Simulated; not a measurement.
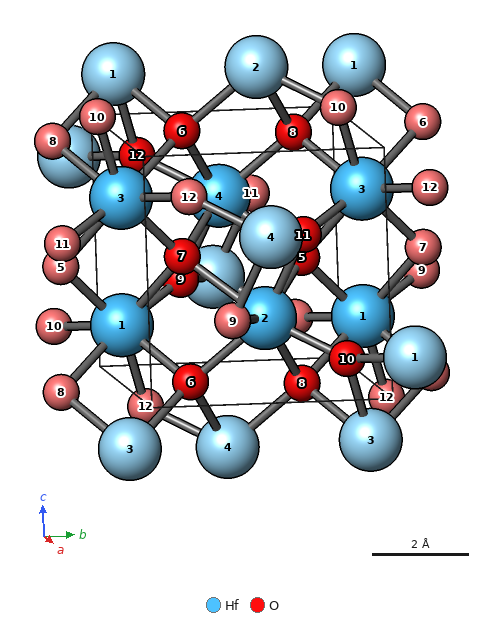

The starting structure (ball-and-stick view of the cell of the calculation, seen slightly off an axis; neighbours outside the cell are drawn fainter; atoms are numbered from 1 in the order of the input).

**Geometry relaxation of HfO2 (part 1 of 3)**

The run: geometry relaxation of HfO2 (P2₁/c, 12 atoms in the cell). Method and program: DFT, r2SCAN, plane-wave PAW, default files, scalar-relativistic, no spin polarisation.

The structure derives from an entry of the Crystallography Open Database. It belongs to a series of runs on one base structure; here: functional r2SCAN, ions relaxed at fixed cell. Figures and captions count atoms from 1; the log counts them from 0 in places.

Input file
```yaml
crystal:
  lattice:
    - [5.118, 0.0, 0.0]
    - [0.0, 5.1857, 0.0]
    - [-0.8586630598, 0.0, 5.2138671406]
  atoms:
    - { symbol: Hf, position: [0.2755, 0.0397, 0.208] }
    - { symbol: Hf, position: [0.7245, 0.5397, 0.292] }
    - { symbol: Hf, position: [0.7245, 0.9603, 0.792] }
    - { symbol: Hf, position: [0.2755, 0.4603, 0.708] }
    - { symbol: O, position: [0.4487, 0.7581, 0.4801] }
    - { symbol: O, position: [0.5513, 0.2581, 0.0199] }
    - { symbol: O, position: [0.5513, 0.2419, 0.5199] }
    - { symbol: O, position: [0.4487, 0.7419, 0.9801] }
    - { symbol: O, position: [0.0742, 0.3316, 0.3467] }
    - { symbol: O, position: [0.9258, 0.8316, 0.1533] }
    - { symbol: O, position: [0.9258, 0.6684, 0.6533] }
    - { symbol: O, position: [0.0742, 0.1684, 0.8467] }
kpoints:
  mp_grid: { grid: [5, 5, 5] }
scf:
  occupations: { method: fermi_dirac, width: 0.01 }
hamiltonian:
  xc: r2scan
  pseudopotentials: { kind: paw }
output:
  forces: true
  stress: true
  populations: true
  efg:
    quadrupole_moments_barn: { Hf: 3.365, O: -0.02558 }
    contact_densities: true
  write_density: true
  write_potential: true
  elf: true
  volumetric_format: npy
relax:
  f_tol: 0.02
  max_steps: 60
```

Command:
```bash
dft run input.yaml --threads 1 --pin off --max-ram 3072MiB --backend cpu --events-out ev --progress --plain --runs-dir out
```

Log
```
Warning: output.stress: scf.convergence.dr2_threshold = 1e-7 eV (the SCF's general default) is looser than the 1.2e-9 eV advised for a printed stress (1e-10 eV for each atom of the cell: 12). What an SCF threshold leaves in a stress goes as its square root, and in the free energy as the threshold itself, and one threshold admits the most on a small cell: of the crystals measured, under no hybrid functional and no lock of the moments, on runs that ended without the residual-converged pass, on stresses that held no estimate of that error, the worst erred by over 100 MPa in a component at 1e-7 eV an atom and by under 5 at 1e-10. Every solve of this run answers to scf.convergence.dr2_threshold, and the tensor of one is reported: a single SCF on the reported geometry and on this run's grids (its basis.xc_grid and basis.ecutrho_ratio typed), with scf.convergence.dr2_threshold at 1.2e-9 eV or tighter, prints it and tightens no other solve. Else set scf.convergence.dr2_threshold to 1.2e-9 eV or tighter. The threshold is an SCF's pass mark: one that does not reach it within its budget of iterations ends unconverged, or closes short of it on a stop that the run arms, and scf.convergence.dr2_threshold's page says what that costs each kind of run
Hf: output.efg is read without spin–orbit coupling, which moves field gradients at and beside such atoms by some per cent and up to a factor of two; PAW files take it under magnetization.noncollinear and magnetization.spin_orbit
Engine: dft, aarch64-unknown-linux-gnu
Pseudopotentials: kind: paw
Pseudopotential: Hf, paw, valence charge 26, recommended cutoff 500 eV (meta_gga), Hf.paw
Pseudopotential: O, paw, valence charge 6, recommended cutoff 500 eV (meta_gga), O.paw
Functional definition: r2SCAN
  parameter k0 = 0.174
  parameter k1 = 0.065
  parameter a1 = 4.9479
  exchange = r2scan_x(k0 = k0, k1 = k1, a1 = a1)
  correlation = r2scan_c
Crystal: 12 atoms, lattice volume = 138.378 Å³
Basis set: ecut = 500 eV, 3541 PW (Γ), exchange–correlation on 160×160×160 points (64 copies of the dense FFT grid, shifted against one another)
Bands: 92, of which v1, the nominal top of the filled ones, is band 76 counted from 1 (75 counted from 0)
Symmetry: 4 space group operations
Space group: P21/c (ITA 14), of the structure as read, at distance tolerance 5.2e-5 Å
k-points: 39 of 125
Non-local potential: Hf, projectors of the file, l = 0: 3, l = 1: 2, l = 2: 2, l = 3: 3
Non-local potential: O, projectors of the file, l = 0: 2, l = 1: 2, l = 2: 1
PAW form: soft (Blöchl's): semilocal exchange-correlation on the pseudo side does not see the compensation charge
PAW frozen core: Hf, regenerated for the run's functional (the file was generated under x = pbe(κ = 0.804, μ = 0.2195149727645171), c = pbe(β = 0.06672455060314922))
PAW frozen core: O, regenerated for the run's functional (the file was generated under x = pbe(κ = 0.804, μ = 0.2195149727645171), c = pbe(β = 0.06672455060314922))
PAW one-centre angular grid: Hf, 974 points (default); XC on 160 Gauss nodes
PAW one-centre angular grid: O, 302 points (default); XC on 160 Gauss nodes
Initial density: superposition of atomic densities (neutral atoms: chi_scale 0, normalization atom), corrected by the library's trained network
Initial wavefunctions: pseudopotential atomic-orbital guess
Functional: x = r2scan, c = r2scan; τ floored in thin density (d = 2e-4 eV/Å³)
SCF iter   1: F=—  HF=-67505.510182 eV  |F-HF|=—  |Δ(HF+E_count)|=         —  Δρ=1.06e-2  dr2=1.22e-1  dr2_τ=8.23e-1  ethr=1.77e-3  ⟨swp⟩=6.0  Hψ=11185  notcnv=0  defer=204
preconditioner: auto → Resta (q_TF=auto, 2.771 Å⁻¹)  ε∞=4.9  [insulator: Δε(μ)=4.882 eV  Ē_g=19.234 eV  σ=0.010 eV  W_gap=1.00  n_scr=52 (ndim 8)  ℏωp=37.9 eV  f_vac=0.076  D(μ)=0.00/eV (n_scr^D=0)  ε∞_Penn≈4.9]
SCF iter   2: F=—  HF=-67505.712213 eV  |F-HF|=—  |Δ(HF+E_count)|=   2.02e-1  Δρ=5.58e-3  dr2=3.20e-2  dr2_τ=5.18e-3  ethr=8.00e-5  ⟨swp⟩=2.1  Hψ=7344  notcnv=0  defer=382
SCF iter   3: F=—  HF=-67505.709618 eV  |F-HF|=—  |Δ(HF+E_count)|=   2.60e-3  Δρ=3.45e-3  dr2=6.97e-3  dr2_τ=1.63e-3  ethr=2.11e-5  ⟨swp⟩=2.0  Hψ=5476  notcnv=0  defer=382
SCF iter   4: F=—  HF=-67505.709877 eV  |F-HF|=—  |Δ(HF+E_count)|=   2.59e-4  Δρ=8.82e-4  dr2=7.58e-4  dr2_τ=1.47e-4  ethr=4.58e-6  ⟨swp⟩=2.0  Hψ=5476  notcnv=0  defer=382
SCF iter   5: F=—  HF=-67505.709953 eV  |F-HF|=—  |Δ(HF+E_count)|=   7.59e-5  Δρ=1.85e-4  dr2=2.40e-5  dr2_τ=5.24e-6  ethr=4.99e-7  ⟨swp⟩=2.0  Hψ=6014  notcnv=0  defer=382
SCF iter   6: F=-67505.709964 eV  HF=-67505.709970 eV  |F-HF|=5.54e-6  |Δ(HF+E_count)|=   1.68e-5  Δρ=8.26e-5  dr2=8.42e-6  dr2_τ=1.34e-6  ethr=6.58e-9  ⟨swp⟩=10.0  Hψ=31327  notcnv=0
SCF 1 converged in 6 iterations: F = -67505.709964 eV  dr2 = 8.42e-6
  greatest PAW one-centre occupation: 0.999 electrons in one spin orbital (limit 2), on the Hf atom at site 2 (counted from 0), in its partial waves of l = 3
relax step   1: F+E_penalty+E_count = -67505.70996437 eV  Δ(F+E_penalty+E_count) = +0.000e0 eV  max|allowed force component| = 4.045e-1 eV/Å  Δτ_max = 0.0000 Å  (6 SCF iters, dr2 threshold 1.00e-5 eV, accepted)
Initial density: handed on by an earlier stage of this run
Initial wavefunctions: those handed on with the density
iter 1 solved again at ethr=2.16e-5 eV; its pass at ethr=3.10e-3 eV (dr2=3.28e-2 eV) is discarded
SCF iter   1: F=—  HF=-67505.670364 eV  |F-HF|=—  |Δ(HF+E_count)|=         —  Δρ=6.91e-3  dr2=3.04e-2  dr2_τ=4.62e-1  ethr=2.16e-5  ⟨swp⟩=2.0  Hψ=10778  notcnv=0  defer=390
preconditioner: auto → Resta (q_TF=auto, 2.771 Å⁻¹)  ε∞=5.0  [insulator: Δε(μ)=4.567 eV  Ē_g=19.045 eV  σ=0.010 eV  W_gap=1.00  n_scr=52 (ndim 8)  ℏωp=37.9 eV  f_vac=0.081  D(μ)=0.00/eV (n_scr^D=0)  ε∞_Penn≈5.0]
SCF iter   2: F=—  HF=-67505.717193 eV  |F-HF|=—  |Δ(HF+E_count)|=   4.68e-2  Δρ=3.34e-3  dr2=5.09e-3  dr2_τ=1.00e-3  ethr=2.00e-5  ⟨swp⟩=3.0  Hψ=6561  notcnv=0  defer=390
SCF iter   3: F=—  HF=-67505.716842 eV  |F-HF|=—  |Δ(HF+E_count)|=   3.51e-4  Δρ=7.34e-4  dr2=2.41e-4  dr2_τ=4.37e-5  ethr=3.35e-6  ⟨swp⟩=2.1  Hψ=6242  notcnv=0  defer=390
SCF iter   4: F=—  HF=-67505.717017 eV  |F-HF|=—  |Δ(HF+E_count)|=   1.75e-4  Δρ=2.14e-4  dr2=5.10e-5  dr2_τ=9.30e-6  ethr=1.58e-7  ⟨swp⟩=2.0  Hψ=6396  notcnv=0  defer=390
SCF iter   5: F=-67505.717001 eV  HF=-67505.717006 eV  |F-HF|=4.94e-6  |Δ(HF+E_count)|=   1.08e-5  Δρ=5.67e-5  dr2=5.35e-6  dr2_τ=6.10e-7  ethr=6.73e-9  ⟨swp⟩=7.9  Hψ=28221  notcnv=0
SCF 2 converged in 5 iterations: F = -67505.717001 eV  dr2 = 5.35e-6
relax step   2: F+E_penalty+E_count = -67505.71700150 eV  Δ(F+E_penalty+E_count) = -7.037e-3 eV  max|allowed force component| = 2.351e-1 eV/Å  Δτ_max = 0.0298 Å  (5 SCF iters, dr2 threshold 1.02e-5 eV, accepted)
SCF iter   1: F=—  HF=-67505.720351 eV  |F-HF|=—  |Δ(HF+E_count)|=         —  Δρ=3.50e-3  dr2=8.15e-3  dr2_τ=1.13e-1  ethr=4.85e-5  ⟨swp⟩=3.0  Hψ=7294  notcnv=0  defer=385
preconditioner: auto → Resta (q_TF=auto, 2.771 Å⁻¹)  ε∞=5.0  [insulator: Δε(μ)=4.662 eV  Ē_g=19.056 eV  σ=0.010 eV  W_gap=1.00  n_scr=52 (ndim 8)  ℏωp=37.9 eV  f_vac=0.082  D(μ)=0.00/eV (n_scr^D=0)  ε∞_Penn≈5.0]
SCF iter   2: F=—  HF=-67505.733921 eV  |F-HF|=—  |Δ(HF+E_count)|=   1.36e-2  Δρ=1.65e-3  dr2=1.24e-3  dr2_τ=2.56e-4  ethr=5.36e-6  ⟨swp⟩=2.1  Hψ=7185  notcnv=0  defer=385
SCF iter   3: F=—  HF=-67505.733837 eV  |F-HF|=—  |Δ(HF+E_count)|=   8.46e-5  Δρ=4.02e-4  dr2=6.35e-5  dr2_τ=1.34e-5  ethr=8.14e-7  ⟨swp⟩=2.0  Hψ=6250  notcnv=0  defer=385
SCF iter   4: F=—  HF=-67505.733875 eV  |F-HF|=—  |Δ(HF+E_count)|=   3.82e-5  Δρ=1.08e-4  dr2=1.01e-5  dr2_τ=2.19e-6  ethr=4.18e-8  ⟨swp⟩=2.0  Hψ=5738  notcnv=0  defer=385
SCF iter   5: F=-67505.733876 eV  HF=-67505.733876 eV  |F-HF|=3.31e-7  |Δ(HF+E_count)|=   1.09e-6  Δρ=2.58e-5  dr2=1.02e-6  dr2_τ=1.36e-7  ethr=2.27e-9  ⟨swp⟩=9.1  Hψ=28956  notcnv=0
SCF 3 converged in 5 iterations: F = -67505.733876 eV  dr2 = 1.02e-6
relax step   3: F+E_penalty+E_count = -67505.73387565 eV  Δ(F+E_penalty+E_count) = -1.687e-2 eV  max|allowed force component| = 5.062e-2 eV/Å  Δτ_max = 0.0161 Å  (5 SCF iters, dr2 threshold 3.46e-6 eV, accepted)
SCF iter   1: F=—  HF=-67505.734106 eV  |F-HF|=—  |Δ(HF+E_count)|=         —  Δρ=1.40e-3  dr2=1.18e-3  dr2_τ=4.85e-2  ethr=2.88e-5  ⟨swp⟩=3.0  Hψ=7132  notcnv=0  defer=387
preconditioner: auto → Resta (q_TF=auto, 2.771 Å⁻¹)  ε∞=5.0  [insulator: Δε(μ)=4.637 eV  Ē_g=19.052 eV  σ=0.010 eV  W_gap=1.00  n_scr=52 (ndim 8)  ℏωp=37.9 eV  f_vac=0.081  D(μ)=0.00/eV (n_scr^D=0)  ε∞_Penn≈5.0]
SCF iter   2: F=—  HF=-67505.735069 eV  |F-HF|=—  |Δ(HF+E_count)|=   9.63e-4  Δρ=6.97e-4  dr2=4.04e-4  dr2_τ=3.94e-5  ethr=7.76e-7  ⟨swp⟩=2.0  Hψ=6828  notcnv=0  defer=387
SCF iter   3: F=—  HF=-67505.735065 eV  |F-HF|=—  |Δ(HF+E_count)|=   4.02e-6  Δρ=2.13e-4  dr2=3.23e-5  dr2_τ=8.49e-6  ethr=2.66e-7  ⟨swp⟩=2.0  Hψ=5380  notcnv=0  defer=387
SCF iter   4: F=—  HF=-67505.735106 eV  |F-HF|=—  |Δ(HF+E_count)|=   4.15e-5  Δρ=8.36e-5  dr2=4.95e-6  dr2_τ=9.10e-7  ethr=2.13e-8  ⟨swp⟩=2.0  Hψ=5674  notcnv=0  defer=387
SCF iter   5: F=—  HF=-67505.735109 eV  |F-HF|=—  |Δ(HF+E_count)|=   2.54e-6  Δρ=4.79e-5  dr2=1.50e-6  dr2_τ=2.18e-7  ethr=3.26e-9  ⟨swp⟩=2.0  Hψ=5643  notcnv=0  defer=387
SCF iter   6: F=-67505.735110 eV  HF=-67505.735110 eV  |F-HF|=1.35e-8  |Δ(HF+E_count)|=   1.82e-6  Δρ=9.37e-6  dr2=6.76e-8  dr2_τ=1.20e-8  ethr=6.58e-11  ⟨swp⟩=7.0  Hψ=25550  notcnv=0
SCF 4 converged in 6 iterations: F = -67505.735110 eV  dr2 = 6.76e-8
  greatest PAW one-centre occupation: 0.999 electrons in one spin orbital (limit 2), on the Hf atom at site 3 (counted from 0), in its partial waves of l = 3
relax step   4: F+E_penalty+E_count = -67505.73511040 eV  Δ(F+E_penalty+E_count) = -1.235e-3 eV  max|allowed force component| = 4.132e-2 eV/Å  Δτ_max = 0.0166 Å  (6 SCF iters, accepted)
SCF iter   1: F=—  HF=-67505.735257 eV  |F-HF|=—  |Δ(HF+E_count)|=         —  Δρ=7.17e-4  dr2=3.74e-4  dr2_τ=7.41e-3  ethr=1.03e-6  ⟨swp⟩=3.1  Hψ=7796  notcnv=0  defer=384
preconditioner: auto → Resta (q_TF=auto, 2.771 Å⁻¹)  ε∞=5.0  [insulator: Δε(μ)=4.661 eV  Ē_g=19.055 eV  σ=0.010 eV  W_gap=1.00  n_scr=52 (ndim 8)  ℏωp=37.9 eV  f_vac=0.081  D(μ)=0.00/eV (n_scr^D=0)  ε∞_Penn≈5.0]
SCF iter   2: F=—  HF=-67505.735785 eV  |F-HF|=—  |Δ(HF+E_count)|=   5.28e-4  Δρ=3.65e-4  dr2=1.04e-4  dr2_τ=1.22e-5  ethr=2.46e-7  ⟨swp⟩=2.0  Hψ=7175  notcnv=0  defer=384
SCF iter   3: F=—  HF=-67505.735776 eV  |F-HF|=—  |Δ(HF+E_count)|=   8.53e-6  Δρ=9.06e-5  dr2=6.09e-6  dr2_τ=1.52e-6  ethr=6.83e-8  ⟨swp⟩=2.0  Hψ=5412  notcnv=0  defer=384
SCF iter   4: F=—  HF=-67505.735786 eV  |F-HF|=—  |Δ(HF+E_count)|=   9.30e-6  Δρ=2.91e-5  dr2=5.75e-7  dr2_τ=8.79e-8  ethr=4.01e-9  ⟨swp⟩=2.0  Hψ=6168  notcnv=0  defer=384
SCF iter   5: F=—  HF=-67505.735786 eV  |F-HF|=—  |Δ(HF+E_count)|=   5.47e-7  Δρ=1.08e-5  dr2=1.05e-7  dr2_τ=2.10e-8  ethr=6.58e-11  ⟨swp⟩=9.0  Hψ=28110  notcnv=0
SCF iter   6: F=-67505.735786 eV  HF=-67505.735786 eV  |F-HF|=4.15e-9  |Δ(HF+E_count)|=   7.89e-8  Δρ=4.17e-6  dr2=1.72e-8  dr2_τ=3.38e-9  ethr=6.58e-11  ⟨swp⟩=8.8  Hψ=27752  notcnv=0
SCF 5 converged in 6 iterations: F = -67505.735786 eV  dr2 = 1.72e-8
relax step   5: F+E_penalty+E_count = -67505.73578626 eV  Δ(F+E_penalty+E_count) = -6.759e-4 eV  max|allowed force component| = 3.818e-2 eV/Å  Δτ_max = 0.0046 Å  (6 SCF iters, accepted)
SCF iter   1: F=—  HF=-67505.735620 eV  |F-HF|=—  |Δ(HF+E_count)|=         —  Δρ=5.77e-4  dr2=2.27e-4  dr2_τ=6.73e-3  ethr=2.44e-6  ⟨swp⟩=2.8  Hψ=7122  notcnv=0  defer=384
preconditioner: auto → Resta (q_TF=auto, 2.771 Å⁻¹)  ε∞=5.0  [insulator: Δε(μ)=4.650 eV  Ē_g=19.055 eV  σ=0.010 eV  W_gap=1.00  n_scr=52 (ndim 8)  ℏωp=37.9 eV  f_vac=0.082  D(μ)=0.00/eV (n_scr^D=0)  ε∞_Penn≈5.0]
SCF iter   2: F=—  HF=-67505.735965 eV  |F-HF|=—  |Δ(HF+E_count)|=   3.45e-4  Δρ=2.92e-4  dr2=7.17e-5  dr2_τ=7.11e-6  ethr=1.49e-7  ⟨swp⟩=2.0  Hψ=7154  notcnv=0  defer=384
SCF iter   3: F=—  HF=-67505.735961 eV  |F-HF|=—  |Δ(HF+E_count)|=   3.82e-6  Δρ=8.04e-5  dr2=5.05e-6  dr2_τ=1.26e-6  ethr=4.72e-8  ⟨swp⟩=2.0  Hψ=4656  notcnv=0  defer=384
SCF iter   4: F=-67505.735966 eV  HF=-67505.735966 eV  |F-HF|=3.80e-7  |Δ(HF+E_count)|=   5.04e-6  Δρ=3.15e-5  dr2=7.11e-7  dr2_τ=1.29e-7  ethr=6.39e-10  ⟨swp⟩=9.0  Hψ=28701  notcnv=0
SCF 6 converged in 4 iterations: F = -67505.735966 eV  dr2 = 7.11e-7
relax step   6: F+E_penalty+E_count = -67505.73596639 eV  Δ(F+E_penalty+E_count) = -1.801e-4 eV  max|allowed force component| = 4.609e-3 eV/Å  Δτ_max = 0.0051 Å  (4 SCF iters, dr2 threshold 9.71e-7 eV, accepted)
iter 1 solved again at ethr=4.68e-10 eV; its pass at ethr=3.10e-3 eV (dr2=7.11e-7 eV) is discarded
SCF iter   1: F=—  HF=-67505.735966 eV  |F-HF|=—  |Δ(HF+E_count)|=         —  Δρ=3.15e-5  dr2=7.11e-7  dr2_τ=1.29e-7  ethr=4.68e-10  ⟨swp⟩=1.0  Hψ=8580  notcnv=0  defer=384
preconditioner: auto → Resta (q_TF=auto, 2.771 Å⁻¹)  ε∞=5.0  [insulator: Δε(μ)=4.651 eV  Ē_g=19.055 eV  σ=0.010 eV  W_gap=1.00  n_scr=52 (ndim 8)  ℏωp=37.9 eV  f_vac=0.082  D(μ)=0.00/eV (n_scr^D=0)  ε∞_Penn≈5.0]
SCF iter   2: F=—  HF=-67505.735966 eV  |F-HF|=—  |Δ(HF+E_count)|=   3.75e-7  Δρ=1.72e-5  dr2=2.35e-7  dr2_τ=2.76e-8  ethr=4.68e-10  ⟨swp⟩=2.0  Hψ=5544  notcnv=0  defer=384
SCF iter   3: F=-67505.735967 eV  HF=-67505.735967 eV  |F-HF|=2.51e-8  |Δ(HF+E_count)|=   1.83e-7  Δρ=7.68e-6  dr2=6.00e-8  dr2_τ=6.84e-9  ethr=6.58e-11  ⟨swp⟩=8.2  Hψ=22482  notcnv=0
SCF 7 converged in 3 iterations: F = -67505.735967 eV  dr2 = 6.00e-8
relax step   7: F+E_penalty+E_count = -67505.73596659 eV  Δ(F+E_penalty+E_count) = -2.026e-7 eV  max|allowed force component| = 4.680e-3 eV/Å  Δτ_max = 0.0000 Å  (3 SCF iters, accepted)
NSCF: frozen V_eff on 39 k-points
the band table was solved once a step of the walk had ended and its energy, with any forces and stress, was formed, with the checks that follow a solve (17285 applications of the Hamiltonian). They found nothing against the state; the energy, forces and stress were not computed again (output.eigenvalues in the input reference)
iter 1 solved again at ethr=3.95e-11 eV; its pass at ethr=3.10e-3 eV (dr2=6.00e-8 eV) is discarded
SCF iter   1: F=—  HF=-67505.735967 eV  |F-HF|=—  |Δ(HF+E_count)|=         —  Δρ=7.68e-6  dr2=6.00e-8  dr2_τ=6.84e-9  ethr=3.95e-11  ⟨swp⟩=1.0  Hψ=9967  notcnv=0
preconditioner: auto → Resta (q_TF=auto, 2.771 Å⁻¹)  ε∞=5.0  [insulator: Δε(μ)=4.651 eV  Ē_g=19.053 eV  σ=0.010 eV  W_gap=1.00  n_scr=52 (ndim 8)  ℏωp=37.9 eV  f_vac=0.082  D(μ)=0.00/eV (n_scr^D=0)  ε∞_Penn≈5.0]
SCF iter   2: F=-67505.735967 eV  HF=-67505.735967 eV  |F-HF|=1.74e-8  |Δ(HF+E_count)|=   2.15e-8  Δρ=4.73e-6  dr2=2.69e-8  dr2_τ=2.13e-9  ethr=3.95e-11  ⟨swp⟩=7.2  Hψ=20641  notcnv=0
SCF 8 converged in 2 iterations: F = -67505.735967 eV  dr2 = 2.69e-8
```

Timing: the run behind this (12 atoms in its input) needed 16 min of wall time on one thread of Arm Neoverse N1, with a peak memory of 1.2 GiB. The host was shared with other jobs. The program was a development build.
